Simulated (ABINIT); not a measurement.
# TePb (Fm-3m): G0W0 with ABINIT, start to end, part 2 of 3

Wanted: ground state, empty states, screening and self-energy for TePb (Fm-3m).

ABINIT 10.8.3; PBE and many-body steps on it, plane waves. Known limits of the many-body steps: not at the basis limit; model gap, bands may invert with spin-orbit coupling; mesh may overstate the screening; no spin-orbit coupling; coarse k mesh.

So far. Step 2 (Ground state): The gap is direct, at (0.500, 0.000, 0.000).

### 3. Bands along the symmetry lines

Level of this step: DFT, PBE, plane waves, norm-conserving pseudopotentials (ABINIT).

Levels along a band path, at the cheap level, show where the edges lie and whether the meshes to come will hold them.

run.abi

```
acell 3*1.0 Angstrom
rprim 
  -0.000000000000 3.231000000000 3.231000000000
  3.231000000000 0.000000000000 3.231000000000
  3.231000000000 3.231000000000 0.000000000000
ntypat 2
znucl 52 82
natom 2
typat 1 2
xred 
  0.500000000000 0.500000000000 0.500000000000
  0.000000000000 0.000000000000 0.000000000000
pp_dirpath "pseudos"
pseudos "Te.upf, Pb.upf"
ecut 39
iscf -2
irdden 1
kptopt 0
nkpt 50
kpt 
  0.00000000 0.00000000 0.00000000
  0.06250000 0.00000000 0.06250000
  0.12500000 0.00000000 0.12500000
  0.18750000 0.00000000 0.18750000
  0.25000000 0.00000000 0.25000000
  0.31250000 0.00000000 0.31250000
  0.37500000 0.00000000 0.37500000
  0.43750000 0.00000000 0.43750000
  0.50000000 0.00000000 0.50000000
  0.51562500 0.03125000 0.51562500
  0.53125000 0.06250000 0.53125000
  0.54687500 0.09375000 0.54687500
  0.56250000 0.12500000 0.56250000
  0.57812500 0.15625000 0.57812500
  0.59375000 0.18750000 0.59375000
  0.60937500 0.21875000 0.60937500
  0.62500000 0.25000000 0.62500000
  0.37500000 0.37500000 0.75000000
  0.32812500 0.32812500 0.65625000
  0.28125000 0.28125000 0.56250000
  0.23437500 0.23437500 0.46875000
  0.18750000 0.18750000 0.37500000
  0.14062500 0.14062500 0.28125000
  0.09375000 0.09375000 0.18750000
  0.04687500 0.04687500 0.09375000
  0.00000000 0.00000000 0.00000000
  0.06250000 0.06250000 0.06250000
  0.12500000 0.12500000 0.12500000
  0.18750000 0.18750000 0.18750000
  0.25000000 0.25000000 0.25000000
  0.31250000 0.31250000 0.31250000
  0.37500000 0.37500000 0.37500000
  0.43750000 0.43750000 0.43750000
  0.50000000 0.50000000 0.50000000
  0.50000000 0.46875000 0.53125000
  0.50000000 0.43750000 0.56250000
  0.50000000 0.40625000 0.59375000
  0.50000000 0.37500000 0.62500000
  0.50000000 0.34375000 0.65625000
  0.50000000 0.31250000 0.68750000
  0.50000000 0.28125000 0.71875000
  0.50000000 0.25000000 0.75000000
  0.50000000 0.21875000 0.71875000
  0.50000000 0.18750000 0.68750000
  0.50000000 0.15625000 0.65625000
  0.50000000 0.12500000 0.62500000
  0.50000000 0.09375000 0.59375000
  0.50000000 0.06250000 0.56250000
  0.50000000 0.03125000 0.53125000
  0.50000000 0.00000000 0.50000000
istwfk *1
nband 30
nbdbuf 2
tolwfr 1e-08
nstep 40
prtwf 0
prtvol 0
indata_prefix "in"
outdata_prefix "out"
tmpdata_prefix "tmp"
```

The run is started by

```sh
OMP_NUM_THREADS=1 mpirun -n 8 abinit run.abi > log
```

Numbers of over 12 decimals in the logs are rounded to 6 here.

What it wrote:

```text
.Version 10.8.3 of ABINIT. v10.8.2 released Aug 2026.

 Symmetries : space group Fm -3 m (#225); Bravais cF (face-center cubic)
[... echo of the input left out ...]
== DATASET  1 ==================================================================
-   mpi_nproc: 8, omp_nthreads: 1 (-1 if OMP is not activated)

--- !DatasetInfo
iteration_state: {dtset: 1, }
dimensions: {natom: 2, nkpt: 50, mband: 30, nsppol: 1, nspinor: 1, nspden: 1, mpw: 5346, }
cutoff_energies: {ecut:  39.0, pawecutdg:  -1.0, }
electrons: {nelect:   4.60000000E+01, charge:   0.00000000E+00, occopt:   1.00000000E+00, tsmear:   1.00000000E-02, }

 Real(R)+Recip(G) space primitive vectors, cartesian coordinates (Bohr,Bohr^-1):
 R(1)=  0.0000000  6.1057051  6.1057051  G(1)= -0.0818906  0.0818906  0.0818906
 R(2)=  6.1057051  0.0000000  6.1057051  G(2)=  0.0818906 -0.0818906  0.0818906
 R(3)=  6.1057051  6.1057051  0.0000000  G(3)=  0.0818906  0.0818906 -0.0818906
 Unit cell volume ucvol=  4.5523692E+02 bohr^3
 Angles (23,13,12)=  6.00000000E+01  6.00000000E+01  6.00000000E+01 degrees

 getcut: wavevector=  0.0000  0.0000  0.0000  ngfft=  50  50  50
         ecut(hartree)=     39.000   => boxcut(ratio)=   2.06061

--- Pseudopotential description ------------------------------------------------
- Te Generated using ONCVPSP code by D. R. Hamann
- 52.00000  24.00000  220131                  znucl, zion, pspdat
12 -101130 3 -1 1294                          pspcod,pspxc,lmax,lloc,mmax
     nproj     2     2     2     2
  pspatm : epsatm=   28.89495404
         --- l  ekb(1:nproj) -->
             0    9.158100   -0.350391
             1    3.254928   -0.666646
             2   -3.247931   -0.911641
[...]
pspatm: atomic psp has been read  and splines computed

- Pb Generated using ONCVPSP code by D. R. Hamann
- 82.00000  22.00000  220131                  znucl, zion, pspdat
12 -101130 3 -1 1692                          pspcod,pspxc,lmax,lloc,mmax
     nproj     2     2     2     1
  pspatm : epsatm=   27.21822286
         --- l  ekb(1:nproj) -->
[...]
3    9.337611
 pspatm: atomic psp has been read  and splines computed

--------------------------------------------------------------------------------

================================================================================
 prteigrs : about to open file out_EIG
 Non-SCF case, kpt    1 (  0.00000  0.00000  0.00000), residuals and eigenvalues=
  6.48E-09  9.54E-09  2.45E-09  2.46E-09  3.20E-09  1.63E-09  3.22E-09  7.98E-09
  1.41E-09  1.98E-09  3.06E-09  8.02E-09  8.71E-09  2.05E-09  5.22E-09  1.61E-09
  2.10E-09  2.48E-09  6.54E-09  6.72E-09  2.81E-09  4.07E-09  5.17E-09  8.13E-09
  9.46E-09  2.94E-09  4.43E-09  3.19E-09  9.13E-09  9.68E-06
 -5.5753E+00 -4.8660E+00 -3.7382E+00 -3.7382E+00 -3.7382E+00 -2.7230E+00
 -2.7230E+00 -2.7230E+00 -1.0629E+00 -1.0629E+00 -1.0627E+00 -1.0627E+00
[...]
Non-SCF case, kpt    2 (  0.06250  0.00000  0.06250), residuals and eigenvalues=
[...]
Non-SCF case, kpt    3 (  0.12500  0.00000  0.12500), residuals and eigenvalues=
[...]
Non-SCF case, kpt   49 (  0.50000  0.03125  0.53125), residuals and eigenvalues=
[...]
Non-SCF case, kpt   50 (  0.50000  0.00000  0.50000), residuals and eigenvalues=
[...]
--- !ResultsGS
iteration_state: {dtset: 1, }
comment   : Summary of ground state results
lattice_vectors:
- [ -0.0000000,   6.1057051,   6.1057051, ]
- [  6.1057051,   0.0000000,   6.1057051, ]
- [  6.1057051,   6.1057051,   0.0000000, ]
lattice_lengths: [   8.63477,    8.63477,    8.63477, ]
lattice_angles: [ 60.000,  60.000,  60.000, ] # degrees, (23, 13, 12)
lattice_volume:   4.5523692E+02
convergence: {deltae:  0.000E+00, res2:  0.000E+00, residm:  9.944E-09, diffor:  0.000E+00, }
etotal    :  -4.90302971E+02
entropy   :   0.00000000E+00
fermie    :   2.65657788E-01
cartesian_stress_tensor: null
pressure_GPa: null
xred      :
- [  5.0000E-01,   5.0000E-01,   5.0000E-01, Te]
- [  0.0000E+00,   0.0000E+00,   0.0000E+00, Pb]
cartesian_forces: null
force_length_stats: {min: null, max: null, mean: null, }

 Integrated electronic density in atomic spheres:
 ------------------------------------------------
 Atom  Sphere_radius  Integrated_density
[...]
================================================================================

 ----iterations are completed or convergence reached----

 Mean square residual over all n,k,spin=   49.649E-10; max=  99.437E-10
 reduced coordinates (array xred) for    2 atoms
       0.500000000000      0.500000000000      0.500000000000
       0.000000000000      0.000000000000      0.000000000000

 cartesian coordinates (angstrom) at end:
    1      3.231000     3.231000     3.231000
    2      0.000000     0.000000     0.000000
 length scales=  1.889726125908  1.889726125908  1.889726125908 bohr
              =  1.000000000000  1.000000000000  1.000000000000 angstroms
 prteigrs : about to open file out_EIG
 Eigenvalues (hartree) for nkpt=  50  k points:
 kpt#   1, nband= 30, wtk=  1.00000, kpt=  0.0000  0.0000  0.0000 (reduced coord)
[...]
kpt#   2, nband= 30, wtk=  1.00000, kpt=  0.0625  0.0000  0.0625 (reduced coord)
[...]
kpt#   3, nband= 30, wtk=  1.00000, kpt=  0.1250  0.0000  0.1250 (reduced coord)
[...]
kpt#  49, nband= 30, wtk=  1.00000, kpt=  0.5000  0.0313  0.5313 (reduced coord)
[...]
0.46095    0.46749    0.51096    0.64633    0.66028    0.67330
 kpt#  50, nband= 30, wtk=  1.00000, kpt=  0.5000  0.0000  0.5000 (reduced coord)
[...]
-1.06325   -1.06324   -1.06309   -1.06309   -1.06303   -0.35139   -0.34914   -0.34868
  -0.34784   -0.34784   -0.11435   -0.00237    0.10055    0.16288    0.16288    0.38714
   0.46679    0.46679    0.51198    0.64323    0.66970    0.67129

== END DATASET(S) ==============================================================
================================================================================

 -outvars: echo values of variables after computation  --------
            nband          30
             nkpt          50
          spgroup         225
 [... the other variables as echoed above ...]

 Calculation completed.
```

Wall time 13 s (8 MPI ranks of AMD EPYC 9R45, shared host); peak memory 0.72 GiB; 1.7 min of CPU time.

Numbers from this step:

| Quantity | Value |
| --- | --- |
| gap | 0.7388 eV |
| k of the valence top | 0.5, 0.5, 0.5 |
| k of the conduction bottom | 0.5, 0.5, 0.5 |
| least direct gap | 0.7388 eV |

The gap is 0.739 eV, as in the run before at this level.

Electronic bands along the path, in eV, zero at the top of the highest filled band:

| point | band 20 | band 21 | band 22 | band 23 | band 24 | band 25 | band 26 | band 27 |
| --- | --- | --- | --- | --- | --- | --- | --- | --- |
| Γ | -5.60 | -1.35 | -1.35 | -1.35 | 4.08 | 4.08 | 4.08 | 5.83 |
| X | -7.29 | -4.49 | -2.80 | -2.80 | 3.31 | 5.47 | 5.47 | 6.70 |
| U | -7.96 | -4.11 | -2.30 | -2.08 | 3.58 | 3.79 | 5.14 | 5.94 |
| jump to K | -7.96 | -4.11 | -2.30 | -2.08 | 3.58 | 3.79 | 5.14 | 5.94 |
| Γ | -5.60 | -1.35 | -1.35 | -1.35 | 4.08 | 4.08 | 4.08 | 5.83 |
| L | -8.58 | -0.89 | -0.89 | 0.00 | 0.74 | 1.28 | 1.28 | 8.39 |
| W | -7.98 | -3.78 | -3.78 | -0.36 | 1.68 | 5.23 | 5.23 | 6.86 |
| X | -7.29 | -4.49 | -2.80 | -2.80 | 3.31 | 5.47 | 5.47 | 6.70 |

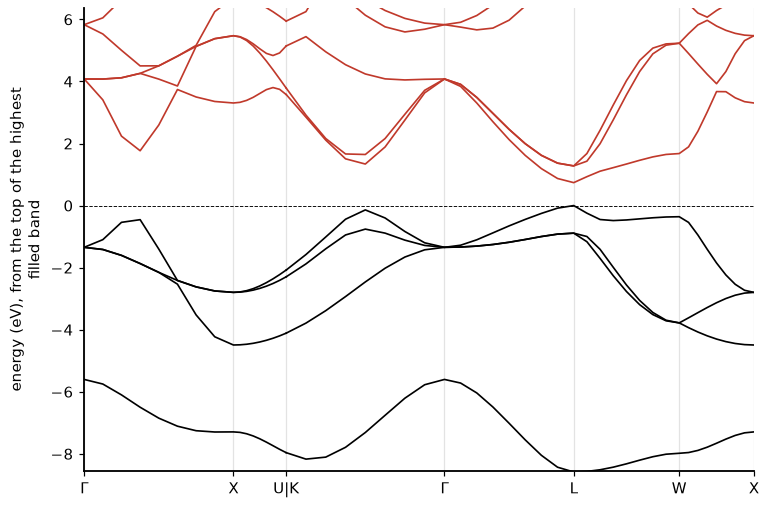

Electronic bands along the path; lines of filled and empty bands in two colours.

### 4. Empty states on the mesh, 4×4×4 mesh, 184 bands

The sums over transitions need many empty states on a uniform mesh; this step solves for them.

run.abi

```
acell 3*1.0 Angstrom
rprim 
  -0.000000000000 3.231000000000 3.231000000000
  3.231000000000 0.000000000000 3.231000000000
  3.231000000000 3.231000000000 0.000000000000
ntypat 2
znucl 52 82
natom 2
typat 1 2
xred 
  0.500000000000 0.500000000000 0.500000000000
  0.000000000000 0.000000000000 0.000000000000
pp_dirpath "pseudos"
pseudos "Te.upf, Pb.upf"
ecut 39
ngkpt 4 4 4
nshiftk 1
shiftk 0 0 0
kptopt 1
chksymbreak 0
irdden 1
istwfk *1
nband 184
prtvol 0
optdriver 6
gwr_task "HDIAGO"
paral_kgb 0
occopt 1
indata_prefix "in"
outdata_prefix "out"
tmpdata_prefix "tmp"
```

What it wrote:

```text
[banner, memory and clock lines left out]
.Version 10.8.3 of ABINIT. v10.8.2 released Aug 2026.

 Symmetries : space group Fm -3 m (#225); Bravais cF (face-center cubic)
[... echo of the input left out ...]
== DATASET  1 ==================================================================
-   mpi_nproc: 8, omp_nthreads: 1 (-1 if OMP is not activated)

--- !DatasetInfo
iteration_state: {dtset: 1, }
dimensions: {natom: 2, nkpt: 8, mband: 184, nsppol: 1, nspinor: 1, nspden: 1, mpw: 5346, }
cutoff_energies: {ecut:  39.0, pawecutdg:  -1.0, }
electrons: {nelect:   4.60000000E+01, charge:   0.00000000E+00, occopt:   1.00000000E+00, tsmear:   1.00000000E-02, }

.Using double precision arithmetic; gwpc =  8

- Reading GS density from: in_DEN

--- Pseudopotential description ------------------------------------------------
- Te Generated using ONCVPSP code by D. R. Hamann
- 52.00000  24.00000  220131                  znucl, zion, pspdat
12 -101130 3 -1 1294                          pspcod,pspxc,lmax,lloc,mmax
     nproj     2     2     2     2
  pspatm : epsatm=   28.89495404
         --- l  ekb(1:nproj) -->
             0    9.158100   -0.350391
             1    3.254928   -0.666646
             2   -3.247931   -0.911641
             3  -10.500497   -3.450012
 pspatm: atomic psp has been read  and splines computed

- Pb Generated using ONCVPSP code by D. R. Hamann
- 82.00000  22.00000  220131                  znucl, zion, pspdat
12 -101130 3 -1 1692                          pspcod,pspxc,lmax,lloc,mmax
     nproj     2     2     2     1
  pspatm : epsatm=   27.21822286
         --- l  ekb(1:nproj) -->
             0   15.655587    1.914583
             1    7.187683    1.168328
             2    3.424574    0.432546
             3    9.337611
 pspatm: atomic psp has been read  and splines computed

   2.58120614E+03                                ecore*ucvol(ha*bohr**3)

 Total charge density [el/Bohr^3]
)     Maximum=    4.2346E+00  at reduced coord.    0.4800    0.4800    0.5800
)     Minimum=    2.5660E-03  at reduced coord.    0.2600    0.2400    0.2400
   Integrated=    4.6000E+01

 === KS gaps after direct diagonalization ===
 Direct band gap semiconductor
 Fundamental gap:     0.739 (eV)
   VBM:     7.229 (eV) at k: [ 5.0000E-01,  0.0000E+00,  0.0000E+00]
   CBM:     7.968 (eV) at k: [ 5.0000E-01,  0.0000E+00,  0.0000E+00]
 Direct gap:         0.739 (eV) at k: [ 5.0000E-01,  0.0000E+00,  0.0000E+00]

== END DATASET(S) ==============================================================

 -outvars: echo values of variables after computation  --------
           etotal      0.0000000000E+00
            nband         184
             nkpt           8
          spgroup         225
 [... the other variables as echoed above ...]

 Calculation completed.
```

Run time: 40 s. Hardware: 8 MPI ranks; peak memory 12 GiB.

Numbers from this step:

- gap: 0.7389 eV
- k of the valence top: 0.5, 0, 0
- k of the conduction bottom: 0.5, 0, 0
- least direct gap: 0.7389 eV
- k points computed: 8
- lowest point of the top converged band, above the valence top: 86.9043 eV

On this mesh the gap is 0.739 eV.

### 5. Screening, 4×4×4 mesh, 176 bands, screening to 163.3 eV

The RPA dielectric matrix is built and inverted for each q.

This step: RPA screening on PBE, plane waves, norm-conserving pseudopotentials.

run.abi: that of step 4 with these lines changed.

```diff
@@ -20,10 +20,11 @@
 chksymbreak 0
-irdden 1
 istwfk *1
-nband 184
-prtvol 0
-optdriver 6
-gwr_task "HDIAGO"
-paral_kgb 0
 occopt 1
+irdwfk 1
+optdriver 3
+nband 176
+ecuteps 6
+inclvkb 2
+awtr 1
+symchi 1
 indata_prefix "in"
```

What it wrote:

```text
.Version 10.8.3 of ABINIT. v10.8.2 released Aug 2026.

 Symmetries : space group Fm -3 m (#225); Bravais cF (face-center cubic)
[... echo of the input left out ...]
== DATASET  1 ==================================================================
-   mpi_nproc: 8, omp_nthreads: 1 (-1 if OMP is not activated)

--- !DatasetInfo
iteration_state: {dtset: 1, }
dimensions: {natom: 2, nkpt: 8, mband: 176, nsppol: 1, nspinor: 1, nspden: 1, mpw: 5346, }
cutoff_energies: {ecut:  39.0, pawecutdg:  -1.0, }
electrons: {nelect:   4.60000000E+01, charge:   0.00000000E+00, occopt:   1.00000000E+00, tsmear:   1.00000000E-02, }

 SCREENING: Calculation of the susceptibility and dielectric matrices

 Based on a program developped by R.W. Godby, V. Olevano, G. Onida, and L. Reining.
 Incorporated in ABINIT by V. Olevano, G.-M. Rignanese, and M. Torrent.
.Using double precision arithmetic ; gwpc =  8

[... cell and pseudopotentials left out ...]
--------------------------------------------------------------------------------

 ==== K-mesh for the wavefunctions ====
 Number of points in the irreducible wedge :     8
[... list of points left out ...]
 Together with 48 symmetry operations and time-reversal symmetry
 yields    64 points in the full Brillouin Zone.

 ==== Q-mesh for the screening function ====
 Number of points in the irreducible wedge :     8
[... list of points left out ...]
 Together with 48 symmetry operations and time-reversal symmetry
 yields    64 points in the full Brillouin Zone.

 setmesh: FFT mesh size selected  =    36x   36x   36
          total number of points  =        46656

 vcoul_init : cutoff-mode = AUXILIARY_FUNCTION
 q-points for optical limit:   1
     1)      0.000010    0.000020    0.000030

- screening: taking advantage of time-reversal symmetry
- Maximum band index for partially occupied states nbvw = 23
- Remaining bands to be divided among processors   nbcw = 153
- Number of bands treated by each node ~19

 Number of electrons calculated from density =   46.0000; Expected =   46.0000
 average of density, n =  0.101046
 r_s =    1.3319
 omega_plasma =   30.6631 [eV]

 calculating chi0 at frequencies [eV] :
  1    0.000000E+00    0.000000E+00
  2    0.000000E+00    3.066308E+01

--------------------------------------------------------------------------------
  q-point number  1        q = ( 0.000000, 0.000000, 0.000000) [r.l.u.]
--------------------------------------------------------------------------------
[... chi0 elements left out ...]
 For q-point:  0.000010 0.000020 0.000030
  dielectric constant =  38.5552
  dielectric constant without local fields =  41.2408

  Average fulfillment of the sum rule on Im[epsilon] for q-point    1 :     72.67  [%]
[... wings left out ...]
  q-point number  2        q = ( 0.250000, 0.000000, 0.000000) [r.l.u.]
--------------------------------------------------------------------------------
[... chi0 elements left out ...]
  Average fulfillment of the sum rule on Im[epsilon] for q-point    2 :     82.73  [%]

 [... 6 further q-points ...]
```

It took 32 s on 8 MPI ranks; peak memory 3.2 GiB.

Numbers from this step:

```yaml
eps_infinity_with_local_fields_on_this_mesh_along_the_program_s_q_direction: 38.56
the_same_without_local_fields: 41.24
plasma_frequency: 30.66 eV
plane_waves_in_the_screening_matrix: 331
```

Local fields lower ε∞ by 7 %.

[end of part 2 of 3]

[Paths, hosts, dates, memory and timing lines, banners, echoed tables and standing remarks are left out of the program output.]

[Logs are printed without paths, hosts, clocks, repeated set-up lines and the standing remarks that a program may print on its own settings, such as how far it seeks lower states.]

[Runs of the session that timed out or met a known fault of the program may be left out.]

[Hosts, paths, dates, database ids (printed as entryN), source tags and the programs' standing remarks are cut or masked in the printed files.]

[G0W0 gaps are taken among the corrected bands and points alone; a level outside them can change the order at an edge.]

[Where the unnamed code stands beside ABINIT at settings called matched, ABINIT's density can come from a denser mesh and the files from another edition; pairs whose starting gaps differed by over 0.03 eV were left out, so agreement reads better than it is.]
